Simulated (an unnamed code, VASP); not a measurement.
# C (Diamond): VASP beside the unnamed code

Aim: how closely do two programs agree when they are given the same cell, functional and k mesh?

Method: plane waves, with VASP 6.6.1 beside it; zone-centre phonons at PBEsol with D3(BJ) and relaxation of cell and atoms at HSE06, in the unnamed code.

### Step 1. The starting structure

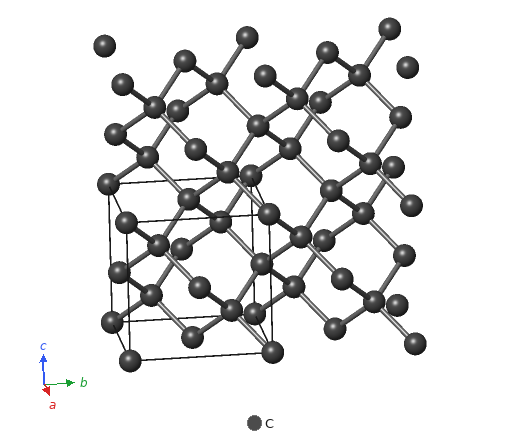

Start, viewed slightly off an axis; carbon dark grey. 1×2×2 cells are drawn. This picture shows the conventional cell, with its axes. Bonds to atoms that aren't drawn are left out. Some periodic images of atoms are drawn too.

As a file:

```cif
data_structure
_symmetry_space_group_name_H-M 'P 1'
_symmetry_Int_Tables_number 1
_cell_length_a 2.5079
_cell_length_b 2.5079
_cell_length_c 2.5079
_cell_angle_alpha 60.000
_cell_angle_beta 60.000
_cell_angle_gamma 60.000
_cell_volume 11.15
loop_
_atom_site_label
_atom_site_type_symbol
_atom_site_fract_x
_atom_site_fract_y
_atom_site_fract_z
_atom_site_occupancy
C1 C 0.75000 0.75000 0.75000 1
C2 C 0.50000 0.50000 0.50000 1
```

### Step 2. The unnamed code: zone-centre phonons, PBEsol with D3(BJ)

The unnamed code runs on its default PAW (the set named soft_2) files.

Second derivatives magnify differences that forces hide, and they need a tight electronic threshold.

Contents of input.yaml:

```yaml
crystal:
  lattice:
    - [0.0, 1.7733616075, 1.7733616075]
    - [1.7733616075, 0.0, 1.7733616075]
    - [1.7733616075, 1.7733616075, 0.0]
  atoms:
    - { symbol: C, position: [0.75, 0.75, 0.75] }
    - { symbol: C, position: [0.5, 0.5, 0.5] }
hamiltonian:
  xc: pbesol
  pseudopotentials: { kind: paw }
  dispersion: d3bj
kpoints:
  mp_grid: { grid: [14, 14, 14] }
scf:
  occupations: { method: gaussian, width: 0.03 }
phonons:
  method: dfpt
  qpoints: [[0, 0, 0]]
```

On the command line:

```bash
> dft run input.yaml --threads 4 --pin off --max-ram 9216MiB --backend cpu --events-out ev --progress --plain --runs-dir out
```

Numbers of over 12 decimals in the logs are rounded to 6 here.

Log:

```text
zone centre: on kpoints.mp_grid the ground state, and the responses unless they are solved on pairs of k-points, stand on 244 of the mesh's 2744 k-points, reduced under 8 symmetry operations, with k and −k counted as one. Each operation leaves every solved displacement unchanged or reverses it
Engine: dft, aarch64-unknown-linux-gnu
Pseudopotentials: kind: paw
Pseudopotential: C, paw, valence charge 4, recommended cutoff 420 eV (normal), C.paw
Functional definition: PBEsol
  exchange = pbesol_x
  correlation = pbesol_c
Crystal: 2 atoms, lattice volume = 11.154 Å³
Basis set: ecut = 420 eV, 229 PW (Γ), exchange–correlation on 40×40×40 points (8 copies of the dense FFT grid, shifted against one another)
Bands: 8, of which v1, the nominal top of the filled ones, is band 4 counted from 1 (3 counted from 0)
Symmetry: 48 space group operations
k-points: 244 of 2744 (irreducible under 8 space group operations, time reversal used)
Non-local potential: C, projectors of the file, l = 0: 2, l = 1: 2, l = 2: 1
PAW form: soft (Blöchl's): semilocal exchange-correlation on the pseudo side does not see the compensation charge
PAW frozen core: C, regenerated for the run's functional, and the local potential with it (the file was generated under x = pbe(κ = 0.804, μ = 0.219515), c = pbe(β = 0.066725))
PAW one-centre angular grid: C, 110 points (default); XC on 64 Gauss nodes
Initial density: superposition of atomic densities (neutral atoms: chi_scale 0, normalization atom), corrected by the library's trained network
Initial wavefunctions: pseudopotential atomic-orbital guess
Functional: x = pbesol(κ = 0.804, μ = 0.123457), c = pbesol(β = 0.046)
SCF iter   1: F=—  HF=-493.600035 eV  |F-HF|=—  |Δ(HF+E_count)|=         —  Δρ=5.94e-3  dr2=3.15e-3  ethr=1.77e-3  ⟨swp⟩=4.8  Hψ=12654  notcnv=0
preconditioner: auto → none  [insulator: Δε(μ)=4.022 eV  Ē_g=19.828 eV  σ=0.030 eV  W_gap=1.00  n_scr=0 (ndim 8)  ℏωp=31.4 eV  f_vac=0.000  D(μ)=0.00/eV (n_scr^D=0)  ε∞_Penn≈3.5]
SCF iter   2: F=—  HF=-493.599236 eV  |F-HF|=—  |Δ(HF+E_count)|=   7.99e-4  Δρ=2.38e-3  dr2=5.03e-4  ethr=3.94e-5  ⟨swp⟩=1.3  Hψ=4041  notcnv=0
SCF iter   3: F=—  HF=-493.599134 eV  |F-HF|=—  |Δ(HF+E_count)|=   1.03e-4  Δρ=2.14e-4  dr2=2.33e-6  ethr=6.29e-6  ⟨swp⟩=2.0  Hψ=2928  notcnv=0
SCF iter   4: F=—  HF=-493.599135 eV  |F-HF|=—  |Δ(HF+E_count)|=   1.17e-6  Δρ=3.22e-5  dr2=6.97e-8  ethr=2.91e-8  ⟨swp⟩=2.0  Hψ=2928  notcnv=0
SCF iter   5: F=—  HF=-493.599136 eV  |F-HF|=—  |Δ(HF+E_count)|=   4.64e-7  Δρ=3.88e-6  dr2=5.40e-10  ethr=8.71e-10  ⟨swp⟩=2.0  Hψ=2933  notcnv=0
SCF iter   6: F=-493.599136 eV  HF=-493.599136 eV  |F-HF|=5.68e-14  |Δ(HF+E_count)|=  3.21e-11  Δρ=3.92e-8  dr2=3.51e-14  ethr=1.00e-12  ⟨swp⟩=3.9  Hψ=8157  notcnv=0
SCF 1 converged in 6 iterations: F = -493.599136 eV  dr2 = 3.51e-14
  greatest PAW one-centre occupation: 0.644 electrons in one spin orbital (limit 2), on the C atom at site 1 (counted from 0), in its partial waves of l = 0
DFPT response loops at Γ: preconditioner auto → none (the input reference at scf.mixing.eps_inf says where Resta's filter doesn't serve); β = 0.50; Broyden in place of MSR1
SCF converged after 6 iterations
Free energy (F): -493.599136 eV
Harris-Foulkes:  -493.599136 eV  (|F-HF|=5.68e-14)
Internal energy: -493.599136 eV  (E = F + TS)
E sigma→0 (E₀):  -493.599136 eV
Fermi energy:    15.620768 eV
--- Per-component energies (eV) ---
  E_band       = 35.894748
  E_kinetic    = 185.095257
  E_local      = -120.419759  (includes V_loc(G=0)·N_el)
  E_nonlocal   = 53.587829
  E_hartree    = 26.077054
  E_xc         = -97.029230
  E_vxc        = -120.837869  (∫ρ·V_xc dr)
  E_paw        = -190.763589  (= ΣΔE_a)
  E_vpaw       = -13.684834  (= ΣTr[D̂ρ^β])
  E_aug_tail   = 0.000017  (compensation charges beyond the density's cutoff)
  E_ewald      = -349.925167
  E_disp       = -0.263747  (pairwise vdW)
  E_core_change = 0.042201  (= ΣΔE_core)
  E_smearing   = -0.000000  (= −TS)
  E_closure    = -0.000000  (closes the sum)
  Σ components = -493.599136   (vs F -493.599136, Δ=0.00e0)
--- Band table (eV; the first three rows and the last of 244) ---
  k-point 0: bands = ["-8.1535", "13.5958", "13.5958", "13.5958", "19.1828", "19.1828", "19.1828", "27.2934"]
  k-point 1: bands = ["-8.0102", "12.6425", "13.3472", "13.3472", "19.5107", "19.5107", "19.7589", "27.3993"]
  k-point 2: bands = ["-7.5815", "10.5624", "12.7653", "12.7653", "20.2712", "20.2712", "20.7545", "27.7049"]
  k-point 243: bands = ["1.4867", "1.4867", "5.1437", "5.1437", "23.4013", "23.4013", "26.7979", "26.7979"]
--- Phonons (Γ-DFPT): 1 representative perturbation + reference, on 244 of 2744 k-points (Σ response iterations 3) ---
  k mesh reduced under 8 symmetry operations, with k and −k counted as one. Each operation leaves every solved displacement unchanged or reverses it
  ASR residual: 4.418e-6 → 0.000e0 eV/Å²; symmetrization residual: 6.395e-14 eV/Å²
  pairwise dispersion correction: d3bj (s6 = 1.0, s8 = 2.9491, a1 = 0.4466, a2_bohr = 6.1742), with the weights of each atom's references fixed at the reference crystal's, and the forces and stress that the weights' published response gives there kept as a pressure on the atom's counted neighbours (hamiltonian.dispersion)
  ASR residual per site (eV/Å²): 4.42e-6 4.42e-6
  Γ frequencies (cm⁻¹): 0.00 0.00 0.00 1314.08 1314.08 1314.08
  non-analytic LO–TO correction: not included (Born effective charges unavailable; polar crystals: no LO–TO splitting at Γ)
--- Phonons (arbitrary-q DFPT): 1 explicit q-point ---
  q = [0, 0, 0] (of the zone-centre solve; hermiticity 1.86e-15, symmetrization 1.49e-15): -0.00 -0.00 -0.00 1314.08 1314.08 1314.08
  sum rule: each row above includes the acoustic sum rule's correction from the zone centre's row sums; it moved no ω² by more than (0.32 cm⁻¹)²
```

The job ended after 1.2 s (4 threads of Arm Neoverse V2, shared host; peak memory 0.33 GiB; 3.6 s of CPU time).

In the SCF lines HF is the Harris–Foulkes energy and dr2 the Hartree energy of the density residual, in eV; the loop may stop once dr2 is under the threshold and the program's other checks hold. Hψ counts applications of the Hamiltonian.

### Step 3. VASP: zone-centre phonons, PBEsol with D3(BJ)

The same cell, functional, mesh and smearing now go to VASP, with its own data sets and cutoff.

Lines of VASP's logs that name or quote its potential files are left out.

Contents of INCAR:

```
SYSTEM = C
PREC = Accurate
ENCUT = 520
EDIFF = 1E-08
NELM = 100
ISMEAR = 0
SIGMA = 0.03
LREAL = .FALSE.
ALGO = Normal
GGA = PS
IVDW = 12
NBANDS = 10
LORBIT = 11
LWAVE = .FALSE.
LCHARG = .FALSE.
KPAR = 4
IBRION = 6
NFREE = 2
POTIM = 0.015
NSW = 1
ISIF = 2
```

Contents of POSCAR:

```
C
1.0
    0.0000000000      1.7733616075      1.7733616075
    1.7733616075      0.0000000000      1.7733616075
    1.7733616075      1.7733616075      0.0000000000
C
2
Direct
    0.7500000000      0.7500000000      0.7500000000
    0.5000000000      0.5000000000      0.5000000000
```

Contents of KPOINTS:

```
Automatic mesh
0
Gamma
14 14 14
0 0 0
```

The projector-augmented-wave data sets are C (PBE family, release 64).

On the command line:

```bash
> mpirun -np 4 vasp_std
```

Log:

```text
[banner, memory and clock lines left out]
running    4 mpi-ranks, on    1 nodes
 distrk:  each k-point on    1 cores,    4 groups
 distr:  one band on    1 cores,    1 groups

 POSCAR found type information on POSCAR C
 POSCAR found :  1 types and       2 ions
|                                                                             |
|               ----> ADVICE to this user running VASP <----                  |
|                                                                             |
|     You enforced a specific xc type in the INCAR file but a different       |
|     [... a line on the potential file left out ...]
|     I HOPE YOU KNOW WHAT YOU ARE DOING!                                     |
|                                                                             |

 LDA part: xc-table for (Slater+PW92), standard interpolation
 POSCAR, INCAR and KPOINTS ok, starting setup
 FFT: planning ... GRIDC
 FFT: planning ... GRID_SOFT
 FFT: planning ... GRID
 WAVECAR not read
 entering main loop
       N       E                     dE             d eps       ncg     rms          rms(c)
DAV:   1    -0.951223473086E+00   -0.95122E+00   -0.48229E+03  2214   0.765E+02
DAV:   2    -0.196355663675E+02   -0.18684E+02   -0.18111E+02  2796   0.128E+02
DAV:   3    -0.199446274626E+02   -0.30906E+00   -0.30860E+00  2442   0.132E+01
DAV:   4    -0.199452319814E+02   -0.60452E-03   -0.60449E-03  2248   0.652E-01
DAV:   5    -0.199452328421E+02   -0.86062E-06   -0.85995E-06  2392   0.229E-02    0.572E+00
DAV:   6    -0.194280090060E+02    0.51722E+00   -0.28490E-01  2168   0.394E+00    0.337E+00
DAV:   7    -0.192480461612E+02    0.17996E+00   -0.33721E-01  2258   0.433E+00    0.716E-01
DAV:   8    -0.192485670709E+02   -0.52091E-03   -0.69118E-03  2206   0.710E-01    0.287E-02
DAV:   9    -0.192485823111E+02   -0.15240E-04   -0.15273E-05  2546   0.375E-02    0.207E-02
DAV:  10    -0.192485899471E+02   -0.76359E-05   -0.32800E-06  2212   0.174E-02    0.421E-03
DAV:  11    -0.192485898094E+02    0.13765E-06   -0.68103E-08  2628   0.247E-03    0.461E-04
DAV:  12    -0.192485897950E+02    0.14421E-07   -0.24749E-09  1396   0.545E-04    0.850E-05
DAV:  13    -0.192485897959E+02   -0.89267E-09   -0.21072E-10  1120   0.129E-04
   1 F= -.19512274E+02 E0= -.19512274E+02  d E =-.310573E-16
 Found     1 degrees of freedom:
 Finite differences POTIM= 0.01500 DOF=   1
 bond charge predicted
       N       E                     dE             d eps       ncg     rms          rms(c)
DAV:   1    -0.192443488086E+02    0.42410E-02   -0.51393E-01  8560   0.575E+00    0.127E-01
DAV:   2    -0.192443867620E+02   -0.37953E-04   -0.27327E-03  9858   0.503E-01    0.747E-02
DAV:   3    -0.192442715146E+02    0.11525E-03   -0.26477E-04  9582   0.127E-01    0.827E-03
DAV:   4    -0.192442707459E+02    0.76868E-06   -0.11451E-05  9648   0.319E-02    0.503E-03
DAV:   5    -0.192442698572E+02    0.88871E-06   -0.21724E-06  9240   0.106E-02    0.370E-04
DAV:   6    -0.192442698641E+02   -0.69199E-08   -0.99429E-08  9542   0.278E-03
   2 F= -.19507954E+02 E0= -.19507954E+02  d E =-.980580E-41
 Finite differences progress:
  Degree of freedom:   1/  1
  Displacement:        1/  2
  Total:               1/  2
 bond charge predicted
       N       E                     dE             d eps       ncg     rms          rms(c)
DAV:   1    -0.192450661524E+02   -0.79630E-03   -0.12325E+00  8626   0.834E+00    0.253E-01
DAV:   2    -0.192447313386E+02    0.33481E-03   -0.64034E-03  9540   0.734E-01    0.148E-01
DAV:   3    -0.192442767347E+02    0.45460E-03   -0.10770E-03  9522   0.255E-01    0.163E-02
DAV:   4    -0.192442728680E+02    0.38667E-05   -0.45125E-05  9608   0.625E-02    0.967E-03
DAV:   5    -0.192442698252E+02    0.30428E-05   -0.76641E-06  9304   0.199E-02    0.852E-04
DAV:   6    -0.192442698541E+02   -0.28883E-07   -0.34958E-07  9654   0.523E-03    0.412E-04
DAV:   7    -0.192442698517E+02    0.24549E-08   -0.66761E-09  5766   0.622E-04
   3 F= -.19507954E+02 E0= -.19507954E+02  d E =-.992862E-41
 Finite differences progress:
  Degree of freedom:   1/  1
  Displacement:        2/  2
  Total:               2/  2
```

Parts of OUTCAR (step 3):

```text
ion  position               nearest neighbor table
   1  0.750  0.750  0.750-   2 1.54   2 1.54   2 1.54   2 1.54
   2  0.500  0.500  0.500-   1 1.54   1 1.54   1 1.54   1 1.54

  LATTYP: Found a face centered cubic cell.
 ALAT       =     3.5467232150

 Subroutine GETGRP returns: Found 48 space group operations
 (whereof 24 operations were pure point group operations)

The static configuration has the point symmetry T_d .
 The point group associated with its full space group is O_h .

 Found    104 irreducible k-points:

   k-points           NKPTS =    104   k-points in BZ     NKDIM =    104   number of bands    NBANDS=     10

   dimension x,y,z NGX =    20 NGY =   20 NGZ =   20
   dimension x,y,z NGXF=    40 NGYF=   40 NGZF=   40

   ENCUT  =  520.0 eV  38.22 Ry    6.18 a.u.   4.66  4.66  4.66*2*pi/ulx,y,z

   NELECT =       8.0000    total number of electrons

 k-points in reciprocal lattice and weights: Automatic mesh
   0.00000000  0.00000000  0.00000000       0.000
   0.07142857  0.00000000  0.00000000       0.003
   0.14285714  0.00000000  0.00000000       0.003
   0.21428571  0.00000000  0.00000000       0.003
   0.28571429  0.00000000  0.00000000       0.003
   0.35714286  0.00000000  0.00000000       0.003
   0.42857143  0.00000000  0.00000000       0.003
   0.50000000  0.00000000  0.00000000       0.001
   0.07142857  0.07142857  0.00000000       0.002
[...]
-0.28571429  0.42857143  0.21428571       0.009
  -0.28571429  0.50000000  0.21428571       0.004

 Edisp (eV)   -0.26368

 average (electrostatic) potential at core
       1 -45.2385       2 -45.2385

 E-fermi :  10.4604

 k-point     1 :       0.0000    0.0000    0.0000
  band No.  band energies     occupation
      1     -11.7956      2.00000
      2       9.7221      2.00000
      3       9.9583      2.00000
      4      10.1881      2.00000
      5      15.3366      0.00000
      6      15.5366      0.00000
      7      15.7475      0.00000
      8      23.7096      0.00000
      9      29.1296      0.00000
    ...

 k-point     2 :       0.0714    0.0000    0.0000
  band No.  band energies     occupation
      1     -11.6522      2.00000
      2       8.8663      2.00000
      3       9.6419      2.00000
      4       9.9197      2.00000
      5      15.6786      0.00000
      6      15.9068      0.00000
      7      16.2562      0.00000
      8      23.8182      0.00000
      9      29.3707      0.00000
    ...

 k-point     3 :       0.1429    0.0000    0.0000
  band No.  band energies     occupation
      1     -11.2235      2.00000
      2       6.8358      2.00000
      3       9.0472      2.00000
      4       9.3098      2.00000
      5      16.4611      0.00000
      6      16.7035      0.00000
      7      17.2091      0.00000
      8      24.1316      0.00000
      9      29.9275      0.00000
    ...

 Edisp (eV)   -0.26368

  Total       0.00339     0.00801     0.00801     0.00000     0.06836     0.00000
  in kB       0.48658     1.15001     1.15001     0.00000     9.81929     0.00000
  external pressure =        0.93 kB  Pullay stress =        0.00 kB

  energy-cutoff  :      520.00
  volume of cell :       11.15
      direct lattice vectors                 reciprocal lattice vectors
     0.000000000  1.773361608  1.773361608    -0.281950392  0.281950392  0.281950392
     1.773361608  0.000000000  1.773361608     0.281950392 -0.281950392  0.281950392
     1.773361608  1.773361608  0.000000000     0.281950392  0.281950392 -0.281950392

 POSITION                                       TOTAL-FORCE (eV/Angst)
 -----------------------------------------------------------------------------------
      2.64504      2.66004      2.66004         0.575845     -0.000000     -0.000000
      1.77336      1.77336      1.77336        -0.575845      0.000000      0.000000
 -----------------------------------------------------------------------------------
    total drift:                                0.000007     -0.000001     -0.000001

  FREE ENERGIE OF THE ION-ELECTRON SYSTEM (eV)
  ---------------------------------------------------
  free  energy   TOTEN  =       -19.5079542719 eV

  energy  without entropy=      -19.5079542719  energy(sigma->0) =      -19.50795427

 Eigenvectors and eigenvalues of the dynamical matrix
 ----------------------------------------------------

   1 f  =   39.526912 THz   248.354915 2PiTHz 1318.475878 cm-1   163.470101 meV
             X         Y         Z           dx          dy          dz
      2.660042  2.660042  2.660042     0.000000   -0.707107    0.000000
      1.773362  1.773362  1.773362     0.000000    0.707107    0.000000

   2 f  =   39.526912 THz   248.354915 2PiTHz 1318.475878 cm-1   163.470101 meV
             X         Y         Z           dx          dy          dz
      2.660042  2.660042  2.660042    -0.707107    0.000000    0.000000
      1.773362  1.773362  1.773362     0.707107    0.000000    0.000000

   3 f  =   39.526912 THz   248.354915 2PiTHz 1318.475878 cm-1   163.470101 meV
             X         Y         Z           dx          dy          dz
      2.660042  2.660042  2.660042     0.000000    0.000000   -0.707107
      1.773362  1.773362  1.773362     0.000000    0.000000    0.707107

   4 f  =    0.000000 THz     0.000000 2PiTHz    0.000000 cm-1     0.000000 meV
             X         Y         Z           dx          dy          dz
      2.660042  2.660042  2.660042     0.707107    0.000000    0.000000
      1.773362  1.773362  1.773362     0.707107    0.000000    0.000000

   5 f  =    0.000000 THz     0.000000 2PiTHz    0.000000 cm-1     0.000000 meV
             X         Y         Z           dx          dy          dz
      2.660042  2.660042  2.660042     0.000000    0.707107    0.000000
      1.773362  1.773362  1.773362     0.000000    0.707107    0.000000

   6 f  =    0.000000 THz     0.000000 2PiTHz    0.000000 cm-1     0.000000 meV
             X         Y         Z           dx          dy          dz
      2.660042  2.660042  2.660042     0.000000    0.000000    0.707107
      1.773362  1.773362  1.773362     0.000000    0.000000    0.707107

 ELASTIC MODULI CONTR FROM IONIC RELAXATION (kBar)
 Direction    XX          YY          ZZ          XY          YZ          ZX
 --------------------------------------------------------------------------------
 XX          -0.0000      0.0000      0.0000     -0.0000      0.0000     -0.0000
 YY           0.0000     -0.0000     -0.0000     -0.0000     -0.0000     -0.0000
 ZZ           0.0000     -0.0000     -0.0000      0.0000     -0.0000     -0.0000
 XY          -0.0000     -0.0000      0.0000    -77.8357      0.0000     -0.0000
 YZ           0.0000     -0.0000     -0.0000      0.0000    -77.8357      0.0000
 ZX          -0.0000     -0.0000     -0.0000     -0.0000      0.0000    -77.8357
 --------------------------------------------------------------------------------

 total charge
# of ion       s       p       d       tot
------------------------------------------
    1        0.827   1.760   0.000   2.587
    2        0.827   1.760   0.000   2.587
--------------------------------------------------
tot          1.654   3.520   0.000   5.174

[... 3 further parts left out ...]
```

CONTCAR:

```
C
   1.00000000000000
     0.0000000000000000    1.7733616075000000    1.7733616075000000
     1.7733616075000000    0.0000000000000000    1.7733616075000000
     1.7733616075000000    1.7733616075000000    0.0000000000000000
  C
     2
Direct
     0.7542292558766810    0.7457707441233188    0.7457707441233189
     0.5000000000000000    0.5000000000000000    0.5000000000000000
```

### Step 4. Differences

Known differences besides the PAW data sets themselves: the cutoff is 420 eV in the unnamed code and 520 eV in VASP; the unnamed code makes its cores anew for this functional, VASP keeps those of its PBE data sets; VASP leaves aspherical gradient terms in its spheres out (LASPH is not set), the unnamed code keeps them; the unnamed code takes the dispersion share of the force constants at frozen C6 weights, VASP differentiates the full forces; VASP uses finite displacements, the unnamed code perturbation theory. Total energies have different zeros and are not compared.

Compared:

| quantity | unnamed code | VASP | difference |
| --- | --- | --- | --- |
| mode 4 to 6 (cm⁻¹) | 1314.1 | 1318.5 | -0.33 % |

(Continued in part 2 of 2.)

[Lines on the potential files, build, host, timing and source positions are cut from VASP's logs without a mark.]

[Logs are printed without paths, hosts, clocks, repeated set-up lines and the standing remarks that a program may print on its own settings, such as how far it seeks lower states.]

[Hosts, paths, dates, database ids (printed as entryN), source tags and the programs' standing remarks are cut or masked in the printed files.]
